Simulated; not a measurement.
## Optical spectrum of MnSO (model structure), level by level

Aim: to see which settings the spectrum of MnSO (model structure) depends on, and what each costs. The structure is a model built here, which may or may not match a known phase.

Main program and level: unnamed code; DFT, PBE, plane-wave PAW, default files, scalar-relativistic, independent-particle optical response without local fields.

In doubt: masses and optical values from hybrid runs of this build are listed as unsure, which bears on optical spectra.

## Step 1: Set-up

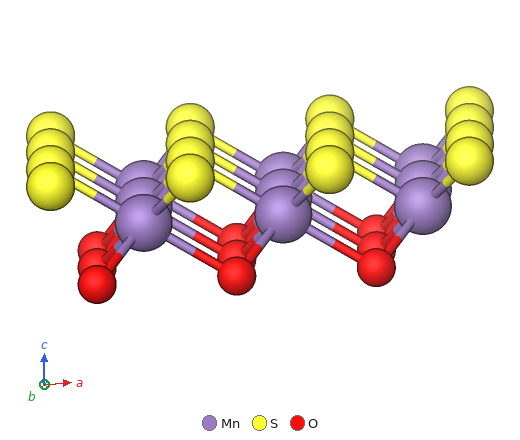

Start, viewed nearly edge on; manganese light purple, sulfur yellow, oxygen red. 3×3×1 cells are drawn. Bonds to atoms that aren't drawn are left out. Some periodic images of atoms are drawn too.

The cell holds 3 atoms: 1 Mn, 1 S and 1 O. Cell: a = 3.227 Å, b = 3.227 Å, c = 28.085 Å, α = 90.0°, β = 90.0°, γ = 60.0°. The O of the upper face replaced by S in a single layer of MnO2. Vacuum lies along c. The height across the vacuum is the one that the program set for its solve, not the one typed.

## Step 2: Relaxation

The structure was built or cut out here, so it is relaxed before any spectrum is computed.

This step: DFT, PBE, plane-wave PAW, default files, scalar-relativistic, relaxation.

input.yaml reads:

```yaml
crystal:
  lattice:
    - [3.22689228, 0.0, 0.0]
    - [1.61344614, 2.7945707, 0.0]
    - [0.0, 0.0, 17.89689073]
  atoms:
    - { symbol: Mn, position: [0.66666667, 0.66666667, 0.5], spin: 4.0 }
    - { symbol: S, position: [0.0, 0.0, 0.55985891] }
    - { symbol: O, position: [0.33333333, 0.33333333, 0.44014109] }
  periodic: [true, true, false]
magnetization:
  spin_polarized: true
kpoints:
  mp_grid: { grid: [9, 9, 1] }
scf:
  occupations: { method: fermi_dirac, width: 0.05 }
hamiltonian:
  xc: pbe
  pseudopotentials: { kind: paw }
output:
  forces: true
  stress: true
relax:
  f_tol: 0.02
  max_steps: 50
  cell: {}
```

On the command line:

```sh
dft run input.yaml --threads 4 --pin off --max-ram 8192MiB --backend cpu --events-out ev --progress --plain --runs-dir out
```

Numbers of over 12 decimals in the logs are rounded to 6 here.

The program printed:

```text
[...]
F+E_penalty+E_count = -5368.87839695 eV   max|allowed force component| = 6.900e-4 eV/Å   (the final SCF, on the basis selected at the relaxed cell)
  cell:  # Å, volume = 231.0960 Å³
    - [3.082425, 0, 0]
    - [1.541212, 2.669458, 0]
    - [0, 0, 28.085153]
  atoms:
    - { symbol: Mn, position: [0.666667, 0.666667, 0.311327] }
    - { symbol: S, position: [0, 0, 0.363247] }
    - { symbol: O, position: [0.333333, 0.333333, 0.281281] }
[key lines of the parts left out:]
SCF converged after 8 iterations
Magnetization: 3.0016 μB (15.0008 up, 11.9992 down)
Free energy (F): -5368.878397 eV
Fermi energy:    -6.072309 eV
P = ½ c Tr σ = -0.0065 N/m
```

Wall time 18 s (4 threads of Intel Xeon 6975P-C (Granite Rapids), shared host); peak memory 0.63 GiB.

With the open boundary the program solves in a cell lengthened to 28.1 Å along the normal; volumes below are of that cell.

Relaxation path:

```csv
step,energy less that of the first step (eV),largest force component (eV/Å),volume (Å³)
1,0.0000,5.3742,253.27
2,-0.7745,2.2792,246.31
3,-0.9069,1.2470,241.06
4,-0.9675,0.4300,229.70
5,-0.9749,0.0621,231.77
6,-0.9753,0.0069,231.44
7*,-0.9707,0.0078,231.44
8,-0.9709,0.0007,231.10
9*,-0.9708,0.0007,231.10
```

Relaxation steps marked * repeat the geometry before them on a plane-wave basis chosen anew for their cell, so energy and pressure can jump there.

Forces are held to the 6 operations that the run works with; a distortion that breaks them can't arise in this run.

```csv
cell as run,before,after,change
a (Å),3.227,3.082,-4.5 %
b (Å),3.227,3.082,-4.5 %
```

The atoms that moved most (Å, along periodic axes as changes of fractional coordinates times the final cell, across vacuum about the mean position):

```csv
atom,dx,dy,dz,length
Mn1,0.000,0.000,-0.205,0.205
S2,0.000,0.000,0.182,0.182
O3,0.000,0.000,0.023,0.023
```

The relaxed structure:

```
Mn S O
1.0
     3.08242    0.00000    0.00000
     1.54121    2.66946    0.00000
     0.00000    0.00000   28.08515
Mn S O
1 1 1
Direct
  0.66667 0.66667 0.31133
  0.00000 0.00000 0.36325
  0.33333 0.33333 0.28128
```

The relaxation ends with a largest force component of 6.9e-4 eV/Å.

## Step 3: Spectrum

With the density converged, the vertical transitions are summed over the zone.

This step: DFT, PBE, plane-wave PAW, default files, scalar-relativistic, independent-particle optical response without local fields.

input.yaml reads:

```yaml
crystal:
  lattice:
    - [3.0824248416, 0.0, 0.0]
    - [1.5412124208, 2.6694582181, 0.0]
    - [0.0, 0.0, 28.0851534859]
  atoms:
    - { symbol: Mn, position: [0.6666666667, 0.6666666667, 0.3113270334], spin: 4.0 }
    - { symbol: S, position: [0.0, 0.0, 0.3632468899] }
    - { symbol: O, position: [0.3333333333, 0.3333333333, 0.2812811376] }
  periodic: [true, true, false]
magnetization:
  spin_polarized: true
kpoints:
  mp_grid: { grid: [10, 10, 1] }
scf:
  occupations: { method: gaussian, width: 0.02 }
hamiltonian:
  xc: pbe
  pseudopotentials: { kind: paw }
output:
  optics:
    e_range: [0, 10]
    de: 0.05
    sigma: 0.05
    nscf_kmesh: { grid: [18, 18, 1] }
    bands: { spectra_wanted_up_to: 10 }
```

The program printed:

```text
[...]
Crystal: 3 atoms, lattice volume = 231.096 Å³
Basis set: ecut = 420 eV, 4461 PW (Γ)
Bands: 20, of which v1, the nominal top of the filled ones, is band 14 counted from 1 (13 counted from 0)
[...]
k-points: 14 of 100 (time reversal used)
[...]
SCF 1 converged in 20 iterations: F = -5368.878778 eV  dr2 = 2.69e-13
[...]
SCF converged after 20 iterations
Magnetization: 3.0000 μB (15.0000 up, 12.0000 down)
[...]
Free energy (F): -5368.878778 eV
[...]
Fermi energy:    -6.046586 eV
[...]
(head of the table of spectra)
# eps_inf(xx yy zz) = 4.351766 4.351766 2.258343
# eps_inf_bands = all
# eps_inf_summed_bands(xx yy zz) = 4.306776 4.306776 2.207374
# eps_inf_completed(xx yy zz) = 4.351766 4.351766 2.258343
# k_sum = mesh_cells
# eps2_relative_error = 0.0006
# eps_inf_relative_error = 0.0041
# f_sum_n_eff(xx yy zz) = 11.658583 11.658583 10.884831 of n_electrons = 27.000000
# f_sum_n_eff_momentum_only(xx yy zz) = 10.873057 10.873057 10.442585
# n_bands = 33
# n_bands_set_by = photon_energy
# valid_up_to_ev = 14.024663
# evaluated_top_ev = 97.200000
# all_electron_strengths = true
# band_completion = completed
# lanczos_steps = 10
# wanted_up_to_ev = 10.000000
# change_inside_cells = 0.0008 (estimated)
```

Elapsed: 24 s, on 4 threads; peak memory 1.2 GiB.

Read-outs, printed or worked out from the files:

```
magnetization                                         : 3 μB
absolute magnetization                                : 3.207 μB
site moments                                          : 2.513, -0.06840, 0.1710 μB
static polarisability along x                         : 7.491 Å
onset (0.5 % absorbance, or the direct gap if higher) : 0.7407 eV
strongest absorbance peak                             : 3.954 eV
peak absorbance                                       : 16.03 %
least direct gap on the mesh                          : 0.7407 eV
bands summed                                          : 33
spectra valid up to                                   : 14.02 eV
program's estimate of the k-sum error in Im epsilon   : 0.06 %
electrons in the f-sum                                : 11.66
```

The absorbance of the free sheet, E ∥ x or y has structure finer than the step of the table below, so its rows give means over 1 eV, whole bins alone (the curve runs from 0 to 10 eV). Peaks (eV: height): 1.5: 9.24, 2.8: 11.7, 3.4: 13.2, 3.6: 11.0, 4.0: 16.0, 4.7: 11.8, 6.2: 6.84.

Absorbance of the free sheet, E ∥ x or y against photon energy; means over each step:

```csv
photon energy (eV),"absorbance of the free sheet, E ∥ x or y (%)"
1,2.90
2,6.93
3,9.68
4,10.8
5,8.41
6,5.71
7,4.43
8,2.47
9,5.12
```

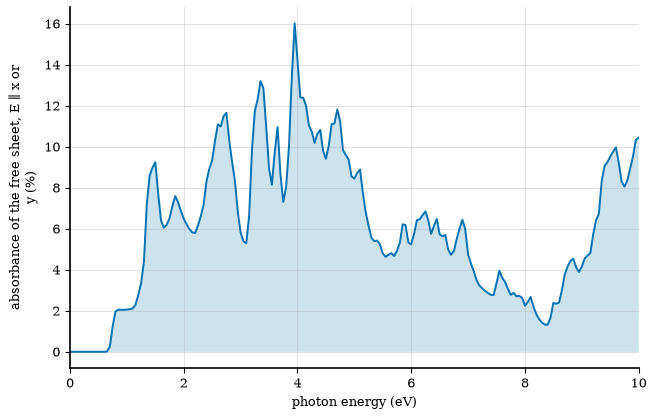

Absorbance of the free sheet, E ∥ x or y, plotted against photon energy.

## Step 4: PBE on a coarse mesh, 8×8×1

A hybrid is affordable only on a coarse mesh and without interpolation, so the base functional is run as a yardstick in that way too.

input.yaml, the sections that differ from step 3:

```yaml
kpoints:
  mp_grid: { grid: [6, 6, 1] }
scf:
  occupations: { method: gaussian, width: 0.02 }
  n_extra_bands: 18
output:
  optics:
    e_range: [0, 10]
    de: 0.05
    sigma: 0.15
    nscf_kmesh: { grid: [8, 8, 1] }
    kdotp_interpolation: "off"
    bands: scf
# crystal, magnetization, hamiltonian: as in step 3
```

The program printed:

```text
[...]
Crystal: 3 atoms, lattice volume = 231.096 Å³
Basis set: ecut = 420 eV, 4461 PW (Γ)
Bands: 32, of which v1, the nominal top of the filled ones, is band 14 counted from 1 (13 counted from 0)
[...]
k-points: 7 of 36 (time reversal used)
[...]
SCF 1 converged in 21 iterations: F = -5368.873200 eV  dr2 = 4.42e-13
[...]
SCF converged after 21 iterations
Magnetization: 3.0000 μB (15.0000 up, 12.0000 down)
[...]
Free energy (F): -5368.873200 eV
[...]
Fermi energy:    -6.083642 eV
[...]
(head of the table of spectra)
# eps_inf(xx yy zz) = 4.967487 4.967487 2.205245
# eps_inf_bands = summed_by_request
# eps_inf_summed_bands(xx yy zz) = 4.967487 4.967487 2.205245
# k_sum = mesh_points (output.optics.kdotp_interpolation: off)
# eps_inf_relative_error = 0.2118
# f_sum_n_eff(xx yy zz) = 11.512727 11.512727 10.708834 of n_electrons = 27.000000
# f_sum_n_eff_momentum_only(xx yy zz) = 10.707254 10.707254 10.224009
# n_bands = 32
# valid_up_to_ev = 13.483425
# evaluated_top_ev = 96.900000
# all_electron_strengths = true
```

It took 5.5 s on 4 threads; peak memory 0.59 GiB.

This step gave:

* absolute magnetization: 3.215 μB
* site moments: 2.517, -0.07170, 0.1706 μB
* static polarisability along x: 8.867 Å
* least direct gap on the mesh: 0.7430 eV
* bands summed: 32
* spectra valid up to: 13.48 eV
* electrons in the f-sum: 11.51

The sum runs over mesh points 0.29 Å⁻¹ apart with no interpolation, so peaks are partly noise of the mesh and static values carry its error.

The absorbance of the free sheet has structure finer than the step of the table below, so its rows give means over 1 eV, whole bins alone (the curve runs from 0 to 10 eV). Peaks (eV: height): base run 1.5: 9.24, 2.8: 11.7, 3.4: 13.2, 3.6: 11.0, 4.0: 16.0, 4.7: 11.8, 6.2: 6.84; PBE on a coarse mesh, 8×8×1 1.4: 11.8, 2.1: 9.96, 2.6: 10.3, 3.3: 11.5, 4.0: 13.8, 4.5: 13.0, 9.6: 12.1.

The runs together. Absorbance of the free sheet against photon energy; means over each step:

```csv
photon energy (eV),base run (%),"PBE on a coarse mesh, 8×8×1 (%)"
1,2.90,3.67
2,6.93,6.95
3,9.68,9.59
4,10.8,10.6
5,8.41,8.44
6,5.71,5.96
7,4.43,4.36
8,2.47,2.47
9,5.12,5.56
```

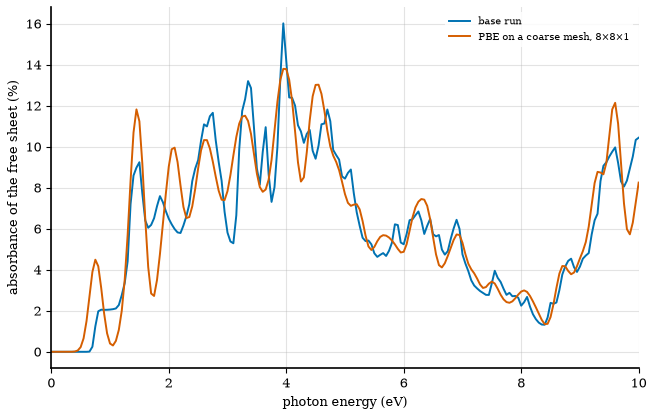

Absorbance of the free sheet, plotted against photon energy.

The static polarisability goes from 7.49 to 8.87 Å and the least direct gap goes from 0.741 to 0.743 eV, in 23 % of the base run's time. The lines are 0.15 eV wide here and 0.05 eV there, which moves peaks by itself.

## Step 5: Hybrid HSE06

With a share of exact exchange the empty bands move up; the electron-hole attraction is still left out at this level.

This step: DFT, HSE06, plane-wave PAW, default files, scalar-relativistic, independent-particle optical response without local fields.

Edit input.yaml of step 4 so:

```diff
@@ -18,3 +18,3 @@
 hamiltonian:
-  xc: pbe
+  xc: hse06
   pseudopotentials: { kind: paw }
@@ -25,4 +25,3 @@
     sigma: 0.15
-    nscf_kmesh: { grid: [8, 8, 1] }
-    kdotp_interpolation: "off"
+    nscf_kmesh: { grid: [9, 9, 1] }
     bands: scf
```

The program printed:

```text
[...]
Crystal: 3 atoms, lattice volume = 231.096 Å³
Basis set: ecut = 420 eV, 4461 PW (Γ)
Bands: 32, of which v1, the nominal top of the filled ones, is band 14 counted from 1 (13 counted from 0)
[...]
k-points: 7 of 36 (time reversal used)
[...]
SCF 5 converged in 7 iterations: F = -5368.078334 eV  dr2 = 1.13e-12
[...]
Magnetization: 3.0000 μB (15.0000 up, 12.0000 down)
[...]
Free energy (F): -5368.078334 eV
[...]
Fermi energy:    -6.612475 eV
[...]
(head of the table of spectra)
# eps_inf(xx yy zz) = 2.678212 2.678212 1.880721
# eps_inf_bands = summed_by_request
# eps_inf_summed_bands(xx yy zz) = 2.678212 2.678212 1.880721
# k_sum = mesh_points (a hybrid's exchange is known at the k-points alone)
# f_sum_n_eff(xx yy zz) = 12.834540 12.834540 11.989867 of n_electrons = 27.000000
# f_sum_n_eff_momentum_only(xx yy zz) = 9.127164 9.127164 8.793870
# n_bands = 32
# valid_up_to_ev = 10.941970
# evaluated_top_ev = 104.200000
# all_electron_strengths = true
```

Run time: 10 min. Hardware: 4 threads; peak memory 2.6 GiB; 40 min of CPU time.

Numbers from this step:

| Item | Value |
| --- | --- |
| absolute magnetization | 3.795 μB |
| site moments | 2.908, -0.2680, 0.06329 μB |
| static polarisability along x | 3.751 Å |
| least direct gap on the mesh | 2.217 eV |
| spectra valid up to | 10.94 eV |
| electrons in the f-sum | 12.83 |

The sum runs over mesh points 0.26 Å⁻¹ apart with no interpolation, so peaks are partly noise of the mesh and static values carry its error.

The absorbance of the free sheet has structure finer than the step of the table below, so its rows give means over 0.5 eV, whole bins alone (the curve runs from 0 to 10 eV). Peaks (eV: height): yardstick 1.45: 11.8, 2.10: 9.96, 2.60: 10.3, 3.30: 11.5, 3.95: 13.8, 4.55: 13.0, 9.60: 12.1; hybrid HSE06 2.55: 11.6, 3.90: 12.5, 4.40: 9.29, 4.90: 11.9, 6.25: 11.9, 6.70: 8.87, 9.05: 6.23.

The runs together. Table of absorbance of the free sheet by photon energy; means over each step:

```csv
photon energy (eV),yardstick (%),hybrid HSE06 (%)
0.5,1.13,0
1.0,1.84,0
1.5,7.35,0
2.0,7.33,1.30
2.5,8.56,9.10
3.0,8.92,8.84
3.5,9.43,6.94
4.0,11.8,9.85
4.5,11.2,8.43
5.0,8.09,9.30
5.5,5.59,9.08
6.0,5.66,10.9
6.5,5.75,9.06
7.0,4.83,7.58
7.5,3.10,6.99
8.0,2.66,6.45
8.5,2.44,4.01
9.0,5.01,4.86
9.5,9.79,4.79
```

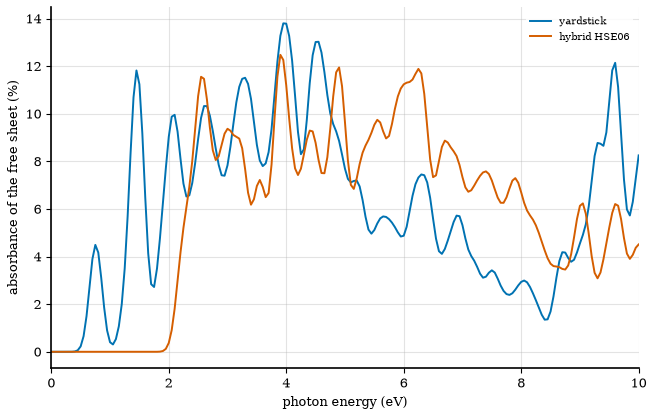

Absorbance of the free sheet, plotted against photon energy.

Against “PBE on a coarse mesh, 8×8×1”: The static polarisability goes from 8.87 to 3.75 Å and the least direct gap goes from 0.743 to 2.22 eV, at 114 times that run's time.

## Step 6: Biaxial strain, x -2.0 %, y -2.0 %

Deforming the cell changes overlaps and with them gaps and oscillator strengths.

This step: DFT, PBE, plane-wave PAW, default files, scalar-relativistic, independent-particle optical response without local fields.

input.yaml reads:

```yaml
crystal:
  lattice:
    - [3.0207763448, 0.0, 0.0]
    - [1.5103881724, 2.6160690538, 0.0]
    - [0.0, 0.0, 28.0851534859]
  atoms:
    - { symbol: Mn, position: [0.6666666667, 0.6666666667, 0.3113270334], spin: 4.0 }
    - { symbol: S, position: [0.0, 0.0, 0.3632468899] }
    - { symbol: O, position: [0.3333333333, 0.3333333333, 0.2812811376] }
  periodic: [true, true, false]
magnetization:
  spin_polarized: true
kpoints:
  mp_grid: { grid: [10, 10, 1] }
scf:
  occupations: { method: gaussian, width: 0.02 }
hamiltonian:
  xc: pbe
  pseudopotentials: { kind: paw }
output:
  optics:
    e_range: [0, 10]
    de: 0.05
    sigma: 0.05
    nscf_kmesh: { grid: [18, 18, 1] }
    bands: { spectra_wanted_up_to: 10 }
```

The program printed:

```text
[...]
Crystal: 3 atoms, lattice volume = 221.945 Å³
Basis set: ecut = 420 eV, 4257 PW (Γ)
Bands: 20, of which v1, the nominal top of the filled ones, is band 14 counted from 1 (13 counted from 0)
[...]
k-points: 14 of 100 (time reversal used)
[...]
SCF 1 converged in 20 iterations: F = -5368.841089 eV  dr2 = 4.56e-12
[...]
SCF converged after 20 iterations
Magnetization: 3.0000 μB (15.0000 up, 12.0000 down)
[...]
Free energy (F): -5368.841089 eV
[...]
Fermi energy:    -5.897298 eV
[...]
(head of the table of spectra)
# eps_inf(xx yy zz) = 4.600770 4.600770 2.264549
# eps_inf_bands = all
# eps_inf_summed_bands(xx yy zz) = 4.554626 4.554626 2.212832
# eps_inf_completed(xx yy zz) = 4.600770 4.600770 2.264549
# k_sum = mesh_cells
# eps2_relative_error = 0.0007
# eps_inf_relative_error = 0.0041
# f_sum_n_eff(xx yy zz) = 11.696006 11.696006 10.958685 of n_electrons = 27.000000
# f_sum_n_eff_momentum_only(xx yy zz) = 10.870419 10.870419 10.479827
# n_bands = 33
# n_bands_set_by = photon_energy
# valid_up_to_ev = 14.043010
# evaluated_top_ev = 97.300000
# all_electron_strengths = true
# band_completion = completed
# lanczos_steps = 10
# wanted_up_to_ev = 10.000000
# change_inside_cells = 0.0010 (estimated)
```

Run time: 24 s. Hardware: 4 threads; peak memory 1.2 GiB.

This step gave:

| Property | Result |
| --- | --- |
| absolute magnetization | 3.111 μB |
| site moments | 2.432, -0.03386, 0.1919 μB |
| static polarisability along x | 8.048 Å |
| onset (0.5 % absorbance, or the direct gap if higher) | 0.6476 eV |
| strongest absorbance peak | 4.204 eV |
| peak absorbance | 15.91 % |
| least direct gap on the mesh | 0.6476 eV |
| bands summed | 33 |
| spectra valid up to | 14.04 eV |
| program's estimate of the k-sum error in Im epsilon | 0.07 % |
| electrons in the f-sum | 11.70 |

The atoms keep their fractional positions in the strained cell; they aren't relaxed.

The absorbance of the free sheet has structure finer than the step of the table below, so its rows give means over 0.5 eV, whole bins alone (the curve runs from 0 to 10 eV). Peaks (eV: height): base run 1.50: 9.24, 2.75: 11.7, 3.35: 13.2, 3.65: 11.0, 3.95: 16.0, 4.70: 11.8, 6.25: 6.84; biaxial strain, x -2.0 %, y -2.0 % 1.55: 9.78, 1.95: 8.38, 2.65: 12.6, 3.55: 13.0, 4.20: 15.9, 4.90: 12.8, 7.20: 7.12.

The runs together. The absorbance of the free sheet by photon energy; means over each step:

```csv
photon energy (eV),base run (%),"biaxial strain, x -2.0 %, y -2.0 % (%)"
0.5,0.0876,0.456
1.0,2.17,2.36
1.5,6.97,6.88
2.0,6.55,6.92
2.5,9.32,9.22
3.0,7.95,7.85
3.5,10.5,10.1
4.0,11.8,10.6
4.5,10.6,11.5
5.0,8.67,10.4
5.5,5.08,6.66
6.0,5.95,4.84
6.5,5.74,6.08
7.0,4.76,5.75
7.5,3.17,4.42
8.0,2.45,3.46
8.5,2.25,3.17
9.0,4.62,4.02
9.5,8.74,8.53
```

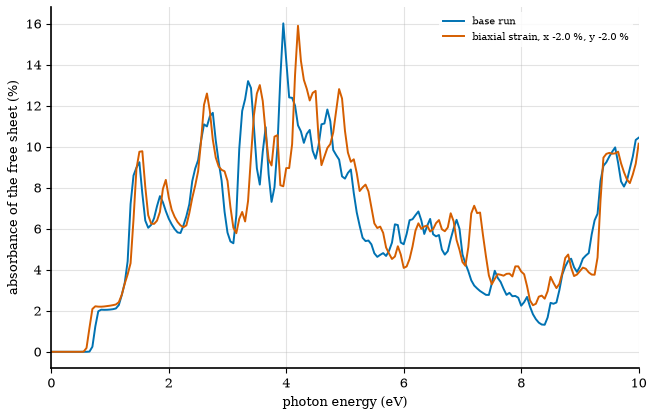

Absorbance of the free sheet, plotted against photon energy.

The static polarisability goes from 7.49 to 8.05 Å, the least direct gap goes from 0.741 to 0.648 eV, the onset goes from 0.741 to 0.648 eV and the strongest peak goes from 3.95 to 4.20 eV, at about the same cost.

(Part 1 of 2 ends here.)

[Logs are printed without paths, hosts, clocks, repeated set-up lines and the standing remarks that a program may print on its own settings, such as how far it seeks lower states.]

[Hosts, paths, dates, database ids (printed as entryN), source tags and the programs' standing remarks are cut or masked in the printed files.]
